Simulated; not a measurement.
# V_O (site 1) in Na2W4O13 (P-1), charge +1, part 2 of 2

Aim: the structure, spin and electronic states of V_O (site 1) in Na2W4O13 (P-1) with charge +1. The model is a cell of 38 host atoms with 1 O taken out.

Plane-wave PAW DFT, LDA; relaxation and single points of a defect supercell at fixed charge in a uniform background.

So far: Set-up; Relaxation, LDA.

### 2. Relaxation, LDA (continued)

Level of this step: plane-wave PAW DFT, LDA; relaxation of all atoms of a defect supercell at fixed charge in a uniform background; PAW set soft_1.

Step by step:

| step | energy less that of the first step (eV) | largest force component (eV/Å) |
| --- | --- | --- |
| 1 | 0.0000 | 6.2815 |
| 2 | -2.5530 | 1.9798 |
| 3 | -3.6149 | 1.9332 |
| 4 | -4.1666 | 2.6078 |
| 5 | -4.5810 | 0.7801 |
| 6 | -4.7277 | 0.4346 |
| 7 | -4.5822 | 1.2244 |
| 8 | -4.8055 | 0.1615 |
| 9 | -4.8053 | 0.1504 |
| 10 | -4.8137 | 0.1075 |
| 11 | -4.8157 | 0.0723 |
| 12 | -4.8173 | 0.0891 |
| 13 | -4.8178 | 0.0291 |
| 14 | -4.8179 | 0.0270 |
| 15 | -4.8181 | 0.0099 |

Relaxation steps 7, 9 were tried and not accepted.

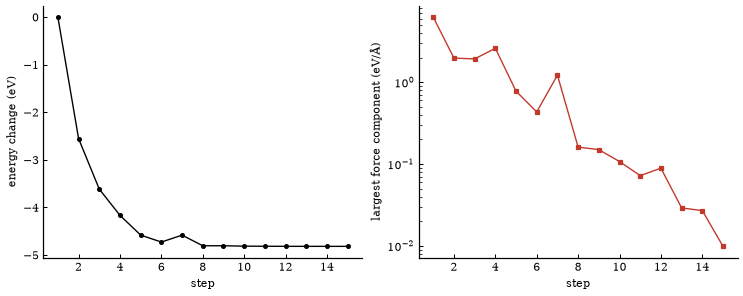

Energy and largest force along the relaxation.

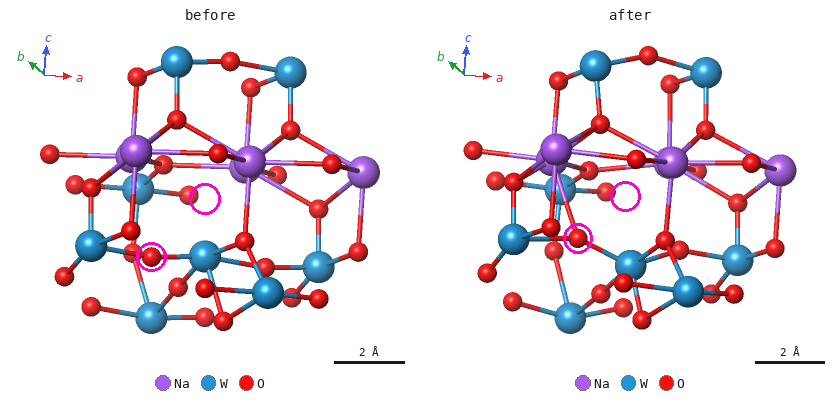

Before and after: the atoms that start within 5 Å of the centre. O10, which moves most, is ringed if it is among them. A ring with no atom in it marks the empty centre.

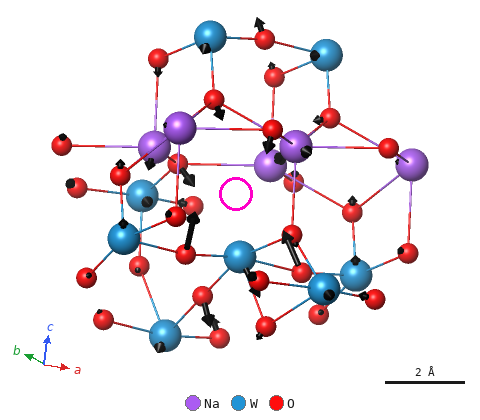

Displacements in the relaxation from the typed sites near the centre, exaggerated, the mean shift taken out; the longest in the cell stands for 0.59 Å. A ring marks the centre wherever it is empty.

The atoms that moved most (Å, from the sites as typed, ahead of the random displacement, the mean shift of all atoms taken out):

| atom | dx | dy | dz | length |
| --- | --- | --- | --- | --- |
| O10 | 0.259 | 0.372 | 0.375 | 0.588 |
| O29 | -0.110 | 0.314 | 0.321 | 0.462 |
| W23 | 0.117 | -0.262 | -0.267 | 0.392 |
| O30 | 0.011 | -0.222 | -0.227 | 0.317 |
| O36 | 0.039 | -0.274 | -0.128 | 0.305 |
| O14 | -0.070 | -0.100 | -0.189 | 0.225 |
| W5 | 0.041 | -0.092 | -0.187 | 0.213 |
| Na20 | 0.170 | 0.098 | 0.066 | 0.207 |

Final coordinates:

```xyz
37
Lattice="7.6105 -0.0008 0.0123 -0.0593 8.2103 0.0514 -1.8703 -0.7812 8.0373" Properties=species:S:1:pos:R:3 pbc="T T T"
Na    1.8039    5.2002    3.3211
Na   -0.0238    2.1619    4.6514
W     1.9563    4.4489    6.5671
W    -0.1700    2.9343    1.5292
W     1.7935   -0.5071    6.2735
W     0.0779    7.8351    1.6616
O     1.8553    6.1189    8.0239
O     1.9078    8.0849    1.5702
O     0.0167    4.6447    6.8349
O     2.0791    3.1426    1.6777
O    -0.0522    4.0597    0.0487
O     2.0417    3.4976    5.1113
O    -0.0466    3.9423    2.9404
O     1.8259    0.7179    5.0599
O    -0.0266    1.3345    2.5247
O     0.0175   -0.5839    6.6924
O    -0.0051    1.3717    0.0903
O     0.0020    6.6432    2.9114
O     1.8887    6.1085    5.4569
Na    5.8296    5.3679    3.5202
Na    3.8022    1.9363    4.6639
W     5.7242    4.5199    6.6569
W     3.7270    2.5876    1.1795
W     5.6037   -0.3762    6.4981
W     3.8640    7.6570    1.6331
O     5.6920    6.1737    8.1154
O     5.6522    8.0585    1.5605
O     3.7852    4.7189    6.9492
O     5.5156    3.0843    1.6299
O     3.7816    3.8710   -0.1911
O     5.6146    3.5458    5.2200
O     5.7284    0.8061    5.2445
O     3.8111    1.2259    2.4902
O     3.7548   -0.5168    6.6789
O     3.7616    1.2652   -0.0163
O     3.8140    6.3118    2.7321
O     5.6625    6.1870    5.6532
```

The largest force component ends at 0.0099 eV/Å, within the tolerance of 0.01 eV/Å. The energy fell by 4.82 eV, counted from the randomly displaced start.

The atoms nearest to the centre after the run:

| atom | distance (Å) |
| --- | --- |
| W23 | 2.116 |
| O10 | 2.170 |
| O29 | 2.293 |
| Na1 | 2.392 |
| O36 | 2.427 |
| Na20 | 2.641 |
| Na21 | 2.667 |
| O33 | 2.687 |

### 3. Levels and charges at this geometry

The relaxed structure is kept and the sampling changed to a 2×2×2 shifted mesh. This run also reports how far each state near the gap is spread, and the spin density at the nuclei.

The sampling is now a 2×2×2 shifted mesh.

qp1_M1.point/input.yaml reads:

```yaml
crystal:
  checkpoint: "../qp1_M1.relax.run"
  host: checkpoint
total_charge: 1
basis:
  ecutwfc: 420
  xc_grid: 2
hamiltonian:
  xc: lda
  pseudopotentials: { kind: paw, paw: { folder: soft_1 }, xc_functional: pbe }
kpoints:
  mp_grid: { grid: [2, 2, 2], shift: [0.5, 0.5, 0.5] }
magnetization:
  spin_polarized: true
  initial_magnetization: 1
  spin_locking: { lock_magnetization: hard }
scf:
  occupations: { method: fermi_dirac, width: 0.01 }
  max_iter: 80
output:
  forces: true
  eigenvalues: true
  charged_corrections:
    epsilon: [[5.31, 0.08, 0.03], [0.08, 4.49, -0.07], [0.03, -0.07, 3.58]]
    static_epsilon: [[22.11, 0.86, 0.22], [0.86, 19.52, -1.64], [0.22, -1.64, 8.04]]
    defect_position: [0.582385, 0.50697, 0.350221]
  eigenstates: { localisation: true }
  populations: true
  efg: {}
checkpoint:
  write: "../qp1_M1.point.run"
  compress: false
  write_wavefunctions: false
  write_every: 100000
```

Launch:

```
$ dft run input.yaml --threads 4 --pin off --max-ram 15073MiB --backend cpu --events-out ev --progress --plain --runs-dir out
```

Numbers of over 12 decimals in the logs are rounded to 6 here.

What it wrote:

```text
[...]
crystal.checkpoint: the structure is that of <dir>, a `relax` run, at its step 15: its result, under lda at a charge of 1 e; 37 atoms read, 0 with a starting moment; no density is read with it (checkpoint.read); crystal.structure_sha256 for this input is
W: output.efg is read without spin–orbit coupling, which moves field gradients at and beside such atoms by some per cent and up to a factor of two; PAW files take it under magnetization.noncollinear and magnetization.spin_orbit
[...]
Crystal: 37 atoms, lattice volume = 502.701 Å³
Basis set: ecut = 420 eV, 9833 PW (Γ), exchange–correlation on 108×120×120 points (8 copies of the dense FFT grid, shifted against one another)
Bands: 186, of which v1, the nominal top of the filled ones, is band 149 counted from 1 (148 counted from 0)
Symmetry: 1 space group operations
[...]
k-points: 4 of 8 (time reversal used)
[...]
Starting moments: Σ|m| = 1 μB on 37 of 37 sites
[...]
SCF iter   1: F=—  HF=-100763.452068 eV  |F-HF|=—  |Δ(HF+E_count)|=         —  Δρ=3.83e-2 (↑3.71e-2 ↓3.83e-2)  dr2=4.04e1  dr2_m=4.58e-2  M=1.000 μB ∫|m|=1.019 μB  β_m=0.30  ethr=3.10e-3  ⟨swp⟩=6.0  Hψ=4840  notcnv=0  defer=164
[...]
SCF iter  13: F=-100816.463998 eV  HF=-100816.463998 eV  |F-HF|=1.32e-8  |Δ(HF+E_count)|=   1.41e-8  Δρ=9.95e-7 (↑9.95e-7 ↓9.84e-7)  dr2=1.75e-8  dr2_m=2.36e-11  M=1.000 μB ∫|m|=1.085 μB  ethr=1.42e-11  ⟨swp⟩=9.2  Hψ=6960  notcnv=0
SCF 1 converged in 13 iterations: F = -100816.463998 eV  dr2 = 1.75e-8
[...]
SCF converged after 13 iterations
[...]
Magnetization: 1.0000 μB (149.0000 up, 148.0000 down)
Absolute magnetization: 1.0870 μB (∫|ρ↑−ρ↓|, with the PAW one-centre terms)
[...]
Per-site moments (μB) at R_I (Å): [(4.957314331129518e-5, 0.936275), (-5.023039037467698e-5, 0.941312), (0.072231, 0.718220), [... 34 left out ...]
Free energy (F): -100816.463998 eV
[...]
Internal energy: -100816.463998 eV  (E = F + TS)
E sigma→0 (E₀):  -100816.463998 eV
Fermi energy:    7.580002 (↑ 7.827455, ↓ 6.632141) eV
[...]
--- Forces (eV/Å), atoms counted from 1 ---
  atom   1  Na     0.02076084     0.01591877    -0.00343609
  atom   2  Na    -0.00542897    -0.01947470     0.00596560
  [... 7 atoms left out ...]
  atom  10  O     -0.12576022    -0.19310091    -0.08584567
  [... 1 atom left out ...]
  atom  12  O      0.01243726     0.10894044     0.15639902
  [... 7 atoms left out ...]
  atom  20  Na    -0.01447035     0.01605800    -0.00231188
  atom  21  Na    -0.00171654    -0.01512101    -0.01847090
  [... 1 atom left out ...]
  atom  23  W     -0.01410825     0.26075912     0.14778076
  [... 5 atoms left out ...]
  atom  29  O      0.21876505    -0.18129388    -0.15514477
  [... 1 atom left out ...]
  atom  31  O     -0.00579594     0.07946901     0.15289913
  [... 1 atom left out ...]
  atom  33  O     -0.01516384    -0.29364913     0.01093637
  [... 2 atoms left out ...]
  atom  36  O     -0.00284134     0.08843128    -0.10680648
  [... 1 atom left out ...]
  max |Σ_I F_I| component: 3.06e-5 eV/Å
--- PAW observables at the nuclei: V_zz in 10²¹ V/m², potentials from the cell's mean, atoms counted from 1 ---
  atom   1  Na V_zz =    -0.844118   η = 0.4704   by run symmetry: allowed
            electrostatic potential = -980.932923 V   contact ρ = 5855.305848 e/Å³   contact ρ_s (e/Å³): all electrons +0.002731, valence +0.002651
  [... 16 lines on atoms farther from the defect left out ...]
  atom  10  O  V_zz =    +5.353519   η = 0.3618   by run symmetry: allowed
[...]
atom  12  O  V_zz =    -2.841961   η = 0.1197   by run symmetry: allowed
[...]
atom  20  Na V_zz =    -0.719269   η = 0.2271   by run symmetry: allowed
[...]
atom  21  Na V_zz =    +1.073965   η = 0.7268   by run symmetry: allowed
[...]
atom  23  W  V_zz =   +53.207897   η = 0.3961   by run symmetry: allowed
[...]
atom  29  O  V_zz =    +7.127600   η = 0.2261   by run symmetry: allowed
[...]
atom  31  O  V_zz =    -3.047259   η = 0.2492   by run symmetry: allowed
[...]
atom  33  O  V_zz =    +5.279900   η = 0.8197   by run symmetry: allowed
[...]
atom  36  O  V_zz =    -1.161661   η = 0.7491   by run symmetry: allowed
[...]
F Makov-Payne    = n/a  (the rows are of the electrons' constant alone; dft place-levels tells what screens the charge)
[...]
--- Band table (eV; the first three rows and the last of 8) ---
[...]
[... further k-points left out ...]
--- Löwdin populations: 37 sites ---
  site symbol       q [e]    m [muB]
     0     Na      8.2577     0.0006
     1     Na      8.2548     0.0001
  [... 7 atoms left out ...]
     9      O      6.6158     0.0044
  [... 1 atom left out ...]
    11      O      6.5656    -0.0010
  [... 7 atoms left out ...]
    19     Na      8.2482     0.0003
    20     Na      8.2542     0.0002
  [... 1 atom left out ...]
    22      W     12.2076     0.1408
  [... 5 atoms left out ...]
    28      O      6.5988    -0.0004
  [... 1 atom left out ...]
    30      O      6.5613    -0.0086
  [... 1 atom left out ...]
    32      O      6.6534     0.0209
  [... 2 atoms left out ...]
    35      O      6.5746     0.0002
  [... 1 atom left out ...]
  spilling = 0.004910 (of n_electrons = 297.000000)
```

Elapsed: 71 s, on 4 threads of Arm Neoverse V1, shared host; peak memory 2.1 GiB; 4.6 min of CPU time.

Reading the cycles: dr2 is the Hartree energy of the density residual (eV), the measure of convergence; HF is the Harris–Foulkes estimate of the energy, which meets the free energy F at convergence.

Under LDA at a 2×2×2 shifted mesh the largest force component on this structure is 1.16 eV/Å, so it isn't at rest in these settings.

States next to the filling edge at the first k-point, on the run's own zero (eigenstates.tsv). The participation number counts the atoms that a state is spread over, of 37; bands count from 0.

| spin | band | energy (eV) | occupation | participation | largest share on | share |
| --- | --- | --- | --- | --- | --- | --- |
| down | 142 | 4.823 | 1.00 | 19.0 | O28 | 0.09 |
| down | 143 | 4.913 | 1.00 | 16.7 | O27 | 0.13 |
| down | 144 | 4.965 | 1.00 | 15.1 | O17 | 0.16 |
| down | 145 | 5.125 | 1.00 | 17.3 | O33 | 0.11 |
| down | 146 | 5.324 | 1.00 | 11.6 | O9 | 0.13 |
| down | 147 | 5.620 | 1.00 | 8.8 | O33 | 0.17 |
| down | 148 | 7.674 | 0.00 | 13.5 | W22 | 0.14 |
| down | 149 | 8.216 | 0.00 | 11.8 | W23 | 0.22 |
| down | 150 | 8.420 | 0.00 | 12.3 | W23 | 0.20 |
| down | 151 | 8.695 | 0.00 | 14.3 | W4 | 0.20 |
| down | 152 | 8.923 | 0.00 | 20.3 | W5 | 0.10 |
| up | 143 | 4.900 | 1.00 | 17.0 | O27 | 0.13 |
| up | 144 | 4.954 | 1.00 | 14.7 | O17 | 0.16 |
| up | 145 | 5.108 | 1.00 | 17.4 | O33 | 0.11 |
| up | 146 | 5.301 | 1.00 | 11.9 | O9 | 0.12 |
| up | 147 | 5.599 | 1.00 | 8.8 | O27 | 0.17 |
| up | 148 | 7.521 | 1.00 | 13.2 | W22 | 0.15 |
| up | 149 | 8.137 | 0.00 | 11.3 | W23 | 0.24 |
| up | 150 | 8.356 | 0.00 | 12.3 | W23 | 0.19 |
| up | 151 | 8.636 | 0.00 | 14.0 | W4 | 0.20 |
| up | 152 | 8.866 | 0.00 | 20.2 | W5 | 0.10 |
| up | 153 | 9.036 | 0.00 | 8.8 | W22 | 0.21 |

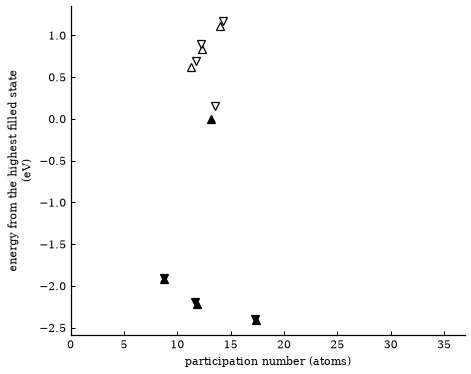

States next to the filling edge at the first k-point: energy against spread. Filled marks are occupied, open marks empty; triangles up and down are the spins.

Under LDA at the first k-point of a 2×2×2 shifted mesh, the highest filled state is spin up, spread over 13 of 37 atoms, and the lowest empty one, 0.15 eV above it, is spin down, spread over 14 of 37 atoms.

Löwdin populations of the atoms near the centre, and their excess over far atoms of the same element, which can also hold differences between inequivalent host sites (the log counts sites from 0):

| atom | distance from the centre (Å) | electrons | excess |
| --- | --- | --- | --- |
| W23 | 2.12 | 12.208 | -0.018 |
| O10 | 2.17 | 6.616 | 0.025 |
| O29 | 2.29 | 6.599 | 0.008 |
| Na1 | 2.39 | 8.258 | 0.003 |
| O36 | 2.43 | 6.575 | -0.016 |
| Na20 | 2.64 | 8.248 | -0.007 |
| Na21 | 2.67 | 8.254 | -0.001 |
| O33 | 2.69 | 6.653 | 0.063 |

The largest moments in the atoms' spheres: W22 0.08, W3 0.07, W4 0.06, W23 0.06, O9 0.02, W5 0.02 μB.

Contact couplings A = (2/3) μ0 ge μB gN μN ρs / (2S h), for each element's most abundant magnetic isotope:

| atom | isotope | distance from the centre (Å) | contact spin density (e/Å³) | A (MHz) |
| --- | --- | --- | --- | --- |
| W22 | 183W | 4.34 | -1.06 | -29.7 |
| W3 | 183W | 4.17 | -0.967 | -27.0 |
| W4 | 183W | 4.03 | -0.807 | -22.5 |
| W23 | 183W | 2.12 | -0.655 | -18.3 |
| W25 | 183W | 3.96 | 0.405 | 11.3 |
| W5 | 183W | 5.54 | -0.302 | -8.4 |
| W24 | 183W | 5.70 | -0.266 | -7.4 |
| O30 | 17O | 3.04 | -0.0333 | 3.0 |
| O11 | 17O | 4.72 | -0.0318 | 2.9 |
| O29 | 17O | 2.29 | -0.0303 | 2.7 |

### 4. Single point

The energy is taken again at a 2×2×2 shifted mesh, on the same structure.

qp1_M1.s4/input.yaml, as its differences from qp1_M1.point/input.yaml of step 3:

```diff
@@ -19,2 +19,3 @@
   max_iter: 80
+  eigensolver: { kind: davidson }
 output:
@@ -26,7 +27,4 @@
     defect_position: [0.582385, 0.50697, 0.350221]
-  eigenstates: { localisation: true }
-  populations: true
-  efg: {}
 checkpoint:
-  write: "../qp1_M1.point.run"
+  write: "../qp1_M1.s4.run"
   compress: false
```

What it wrote:

```text
[...]
Crystal: 37 atoms, lattice volume = 502.701 Å³
Basis set: ecut = 420 eV, 9833 PW (Γ), exchange–correlation on 108×120×120 points (8 copies of the dense FFT grid, shifted against one another)
Bands: 186, of which v1, the nominal top of the filled ones, is band 149 counted from 1 (148 counted from 0)
Symmetry: 1 space group operations
[...]
k-points: 4 of 8 (time reversal used)
[...]
Starting moments: Σ|m| = 1 μB on 37 of 37 sites
[...]
iter 1 solved again at ethr=1.36e-2 eV; its pass at ethr=1.00e-1 eV (dr2=4.04e1 eV) is discarded
[...]
SCF iter  13: F=-100816.463998 eV  HF=-100816.463998 eV  |F-HF|=3.49e-9  |Δ(HF+E_count)|=   1.87e-8  Δρ=6.74e-7 (↑6.74e-7 ↓6.68e-7)  dr2=1.06e-8  dr2_m=1.15e-11  M=1.000 μB ∫|m|=1.085 μB  ethr=3.05e-11  ⟨swp⟩=4.0  Hψ=3516  notcnv=0
[...]
--- Forces (eV/Å), atoms counted from 1 ---
  atom   1  Na     0.02075643     0.01593036    -0.00342908
  atom   2  Na    -0.00542593    -0.01946539     0.00596519
  [... 7 atoms left out ...]
  atom  10  O     -0.12575274    -0.19310737    -0.08584320
  [... 1 atom left out ...]
  atom  12  O      0.01243710     0.10893804     0.15639094
  [... 7 atoms left out ...]
  atom  20  Na    -0.01446255     0.01605848    -0.00231528
  atom  21  Na    -0.00171788    -0.01511207    -0.01848351
  [... 1 atom left out ...]
  atom  23  W     -0.01410808     0.26076585     0.14777244
  [... 5 atoms left out ...]
  atom  29  O      0.21874713    -0.18129965    -0.15514290
  [... 1 atom left out ...]
  atom  31  O     -0.00579436     0.07946962     0.15290166
  [... 1 atom left out ...]
  atom  33  O     -0.01516298    -0.29363939     0.01093588
  [... 2 atoms left out ...]
  atom  36  O     -0.00284105     0.08843911    -0.10681486
  [... 1 atom left out ...]
  max |Σ_I F_I| component: 5.50e-5 eV/Å
[...]
--- Band table (eV; the first three rows and the last of 8) ---
[...]
[... further k-points left out ...]
[key lines of the parts left out:]
SCF converged after 13 iterations
Magnetization: 1.0000 μB (149.0000 up, 148.0000 down)
Free energy (F): -100816.463998 eV
Fermi energy:    7.579997 (↑ 7.827449, ↓ 6.632134) eV
```

It took 1.7 min on 4 threads; peak memory 2.1 GiB; 6.8 min of CPU time.

Under LDA at a 2×2×2 shifted mesh the largest force component on this structure is 1.16 eV/Å, so it isn't at rest in these settings. Filled and empty levels lie 0.12 eV apart.

The largest moments in the atoms' spheres: W22 0.08, W3 0.07, W4 0.06, W23 0.06, O9 0.02, W5 0.02 μB.

### 5. Single point on the relaxed structure

The energy is taken again at a 2×2×2 shifted mesh, on the same structure.

qp1_M1.s5/input.yaml, as its differences from qp1_M1.s4/input.yaml of step 4:

```diff
@@ -19,3 +19,3 @@
   max_iter: 80
-  eigensolver: { kind: davidson }
+  mixing: { algorithm: broyden }
 output:
@@ -28,3 +28,3 @@
 checkpoint:
-  write: "../qp1_M1.s4.run"
+  write: "../qp1_M1.s5.run"
   compress: false
```

What it wrote:

```text
[...]
Warning: This run holds its total moment fixed (magnetization.spin_locking.lock_magnetization: hard) and mixes its density by anderson or broyden (scf.mixing.algorithm, typed or taken by auto). [...]
[...]
Crystal: 37 atoms, lattice volume = 502.701 Å³
Basis set: ecut = 420 eV, 9833 PW (Γ), exchange–correlation on 108×120×120 points (8 copies of the dense FFT grid, shifted against one another)
Bands: 186, of which v1, the nominal top of the filled ones, is band 149 counted from 1 (148 counted from 0)
Symmetry: 1 space group operations
[...]
k-points: 4 of 8 (time reversal used)
[...]
Starting moments: Σ|m| = 1 μB on 37 of 37 sites
[...]
--- Forces (eV/Å), atoms counted from 1 ---
  atom   1  Na     0.02076010     0.01592100    -0.00342878
  atom   2  Na    -0.00542486    -0.01947484     0.00596486
  [... 7 atoms left out ...]
  atom  10  O     -0.12575649    -0.19310130    -0.08584934
  [... 1 atom left out ...]
  atom  12  O      0.01243540     0.10892704     0.15637277
  [... 7 atoms left out ...]
  atom  20  Na    -0.01446480     0.01606699    -0.00231887
  atom  21  Na    -0.00172314    -0.01513720    -0.01848332
  [... 1 atom left out ...]
  atom  23  W     -0.01410747     0.26076877     0.14778622
  [... 5 atoms left out ...]
  atom  29  O      0.21874639    -0.18129521    -0.15515017
  [... 1 atom left out ...]
  atom  31  O     -0.00579208     0.07946215     0.15289132
  [... 1 atom left out ...]
  atom  33  O     -0.01516341    -0.29363676     0.01094291
  [... 2 atoms left out ...]
  atom  36  O     -0.00284217     0.08841184    -0.10679196
  [... 1 atom left out ...]
  max |Σ_I F_I| component: 1.29e-5 eV/Å
[...]
--- Band table (eV; the first three rows and the last of 8) ---
[...]
[... further k-points left out ...]
[key lines of the parts left out:]
SCF converged after 17 iterations
Magnetization: 1.0000 μB (149.0000 up, 148.0000 down)
Free energy (F): -100816.463998 eV
Fermi energy:    7.580006 (↑ 7.827455, ↓ 6.632149) eV
```

It took 88 s on 4 threads; peak memory 2.1 GiB; 5.6 min of CPU time.

Under LDA at a 2×2×2 shifted mesh the largest force component on this structure is 1.16 eV/Å, so it isn't at rest in these settings. Filled and empty levels lie 0.12 eV apart.

The largest moments in the atoms' spheres: W22 0.08, W3 0.07, W4 0.06, W23 0.06, O9 0.02, W5 0.02 μB.

### 6. A series in threads

qp1_M1.s0/input.yaml, as its differences from qp1_M1.s5/input.yaml of step 5:

```diff
@@ -19,3 +19,2 @@
   max_iter: 80
-  mixing: { algorithm: broyden }
 output:
@@ -28,3 +27,3 @@
 checkpoint:
-  write: "../qp1_M1.s5.run"
+  write: "../qp1_M1.s0.run"
   compress: false
```

Single points on the same structure, on Arm Neoverse V1, shared host:

| setting | threads | energy less the last (eV) | largest force (eV/Å) | SCF cycles | time | peak memory (GiB) |
| --- | --- | --- | --- | --- | --- | --- |
| 1 | 1 | 0.0000 | 1.160 | 13 | 4.3 min | 1.4 |
| 2 | 2 | 0.0000 | 1.160 | 13 | 2.2 min | 1.4 |
| 4 | 4 | 0.0000 | 1.160 | 13 | 67 s | 2.1 |
| 8 | 4 | 0.0000 | 1.160 | 13 | 68 s | 2.1 |

### 7. Summary of results

| Property | Result |
| --- | --- |
| charge | +1 |
| total moment | 1.00 μB, locked in the input |
| energy gained in the first finished relaxation of this state as set up | 4.82 eV, from the randomly displaced start |
| largest displacement from the ideal sites | 0.59 Å |
| atoms nearest to the centre | W 2.12, O 2.17, O 2.29, Na 2.39, O 2.43, Na 2.64, Na 2.67, O 2.69 Å |
| highest filled state at the first k-point | spin up, spread over 13 of 37 atoms |
| lowest empty state at the first k-point | 0.15 eV above it, spin down, spread over 14 of 37 atoms |

**Reading.** At charge +1 the cell relaxes by 4.82 eV from its start (a figure that depends in part on that start) in its first finished relaxation; after the last one (LDA) atoms stand up to 0.59 Å from the ideal sites; at the first k-point the highest filled state is spread over 13 of 37 atoms and the lowest empty one lies 0.15 eV above it. The energy fell by 4.818 eV from the randomly displaced start; against the sites as typed, O10 ends farthest off, by 0.59 Å, once the mean shift is taken out. Under LDA at a 2×2×2 shifted mesh the largest force component on this structure is 1.16 eV/Å, so it isn't at rest in these settings. Under LDA the spin or a carrier reads as spread out; as far as it is, those hyperfine couplings shrink as the cell grows and aren't those of a centre alone. Limits: the images are only 7.6 Å apart; LDA makes the gap too small and tends to spread out bound carriers; spin–orbit coupling, which can matter with heavy atoms, is left out; force components of up to 1.16 eV/Å remain in a run at the final settings.

[Logs are printed without paths, hosts, clocks, repeated set-up lines and the standing remarks that a program may print on its own settings, such as how far it seeks lower states.]

[Hosts, paths, dates, database ids (printed as entryN), source tags and the programs' standing remarks are cut or masked in the printed files.]

[A defect's name tells the site on which it was built; relaxed atoms can leave that site.]

[For some hosts the program warned that the k-mesh of the response run may be too coarse for force constants and the static dielectric constant; such warnings are not shown here.]
